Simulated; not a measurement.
Geometry relaxation of NH$_{3}$

NH$_{3}$, computed with RKS PBE0-D4/def2-TZVP.

Figures and captions count atoms from 1; the log counts them from 0 in places.

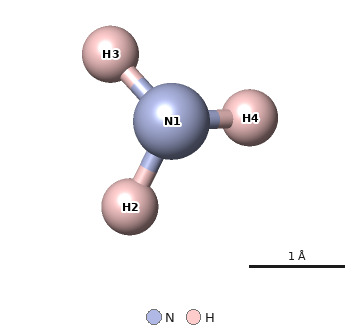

Figure 1. The input geometry (ball-and-stick view, seen at a tilt; atoms are numbered from 1 in the order of the input).

### Summary

- outcome: converged
- total energy: −1537.8084 eV
- mean-field energy: −1537.7993 eV
- dispersion energy: −0.0091 eV
- SCF solution under orbital rotations: stable
- largest force (length of the vector) at the end: 0.004 eV/Å
- dipole moment: 1.69 D
- hardware: 4 threads of Arm Neoverse V2, 23 GiB of memory available, shared host
- peak memory: 0.47 GiB

### Input
```yaml
crystal:
  periodic: [false, false, false]
  atoms:
    - {symbol: N, position_ang: [-0.246539, -0.242776, -2.220455]}
    - {symbol: H, position_ang: [0.512785, 0.344481, -2.543359]}
    - {symbol: H, position_ang: [-0.148651, -1.137020, -2.685567]}
    - {symbol: H, position_ang: [-1.107651, 0.173929, -2.552914]}
basis:
  gaussian: {orbitals: def2-TZVP}
hamiltonian: {xc: pbe0, dispersion: d4}
relax: {f_tol: 0.005, max_steps: 200}
```

Command:
```bash
dft run in.yaml --threads 4 --pin off --events-out ev --progress --plain --max-ram 9574MiB
```

### The program's output
```
Functional definition: PBE0
  name "PBE0"
  cite "Adamo & Barone, J. Chem. Phys. 110, 6158 (1999) doi:10.1063/1.478522"
  cite "Perdew, Burke & Ernzerhof, Phys. Rev. Lett. 77, 3865 (1996) doi:10.1103/PhysRevLett.77.3865"
  parent pbe
  parameter a = 0.25
  parameter kappa = 0.804
  parameter beta = 0.06672455060314922
  exchange = (1 - a)*pbe_x(kappa = kappa, mu = beta*pi^2/3) + a*exact_x
  correlation = pbe_c(beta = beta)
287 factors; their error is unknown
mean field evaluation 1: about -1532.4627 eV, gradient 5.4e1 eV
mean field evaluation 2: about -1528.0180 eV, gradient 6.8e1 eV
mean field evaluation 4: about -1537.8009 eV, gradient 1.4e-1 eV
mean field evaluation 8: about -1537.7992 eV, gradient 2.2e-1 eV
mean field -1537.79930291 eV, -56.5130820242 hartree, gradient 2.6e-5 eV, S^2 0.000000; 0 other end points of the search recorded, 0 dependent functions left out
the calculation of the forces begins
reference -1537.79931919 eV, -56.5130826226 hartree; 5, 5 occupied and 44, 44 virtual orbitals, 287 factors
relax step   1: F+E_penalty+E_count = -1537.80841909 eV  Δ(F+E_penalty+E_count) = +0.000e0 eV  max|allowed force component| = 1.074e-2 eV/Å  Δτ_max = 0.0000 Å  (21 SCF iters, accepted)
these checks for a lower state are left out or cut short: starts, cluster_reference, orbital_swaps, neighbouring_geometries, increment
287 factors; their error is unknown
mean field evaluation 16: about -1537.8010 eV, gradient 5.0e-5 eV
mean field -1537.79931069 eV, -56.5130823099 hartree, gradient 8.6e-6 eV, S^2 0.000000; 0 other end points of the search recorded, 0 dependent functions left out
the calculation of the forces begins
reference -1537.79932697 eV, -56.5130829082 hartree; 5, 5 occupied and 44, 44 virtual orbitals, 287 factors
relax step   2: F+E_penalty+E_count = -1537.80842625 eV  Δ(F+E_penalty+E_count) = -7.159e-6 eV  max|allowed force component| = 3.905e-3 eV/Å  Δτ_max = 0.0004 Å  (25 SCF iters, accepted)
287 factors; their error is unknown
mean field evaluation 32: about -1537.8010 eV, gradient 1.4e-1 eV
mean field -1537.79931069 eV, -56.5130823099 hartree, gradient 8.6e-6 eV, S^2 0.000000; 1 other end points of the search recorded, 0 dependent functions left out
the calculation of the forces begins
reference -1537.79932697 eV, -56.5130829082 hartree; 5, 5 occupied and 44, 44 virtual orbitals, 287 factors
Total energy: -1537.80844253 eV, -56.5134178988 hartree
Atom 0 at    -0.246411    -0.242796    -2.220281 Å, force     0.003905     0.000043     0.001203 eV/Å
Atom 1 at     0.512547     0.344527    -2.543385 Å, force    -0.002530     0.000258     0.000500 eV/Å
Atom 2 at    -0.148911    -1.136821    -2.685601 Å, force    -0.002669     0.001026    -0.000226 eV/Å
Atom 3 at    -1.107280     0.173705    -2.553028 Å, force     0.001293    -0.001327    -0.001477 eV/Å
Dipole moment:    -0.001451     0.034354    -0.350759 e Å
```

### Trajectory as extended XYZ (Å, eV, eV/Å), 2 frames, from step=1 to step=2
```
4
Properties=species:S:1:pos:R:3:forces:R:3 step=1 energy=-1537.80842
N    -0.2465   -0.2428   -2.2205    0.0062   0.0020  -0.0033
H     0.5128    0.3445   -2.5434   -0.0103  -0.0028   0.0026
H    -0.1487   -1.1370   -2.6856   -0.0066   0.0074   0.0017
H    -1.1077    0.1739   -2.5529    0.0107  -0.0066  -0.0009
4
Properties=species:S:1:pos:R:3:forces:R:3 step=2 energy=-1537.80843
N    -0.2464   -0.2428   -2.2203    0.0039   0.0000   0.0012
H     0.5125    0.3445   -2.5434   -0.0025   0.0003   0.0005
H    -0.1489   -1.1368   -2.6856   -0.0027   0.0010  -0.0002
H    -1.1073    0.1737   -2.5530    0.0013  -0.0013  -0.0015
```

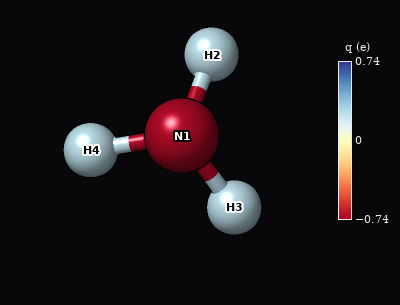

Figure 2. Mulliken charges, as the colour of each atom (ball-and-stick view, seen on its broad side; atoms are numbered from 1 in the order of the input; Mulliken charges depend strongly on the basis). By element: N −0.70 and H +0.23 e.

The PBE0-D4/def2-TZVP relaxation behind this (4 atoms in its input) took 0.4 s (wall time) on 4 threads of Arm Neoverse V2. The machine was shared, so the time is rough. The program was a development build.
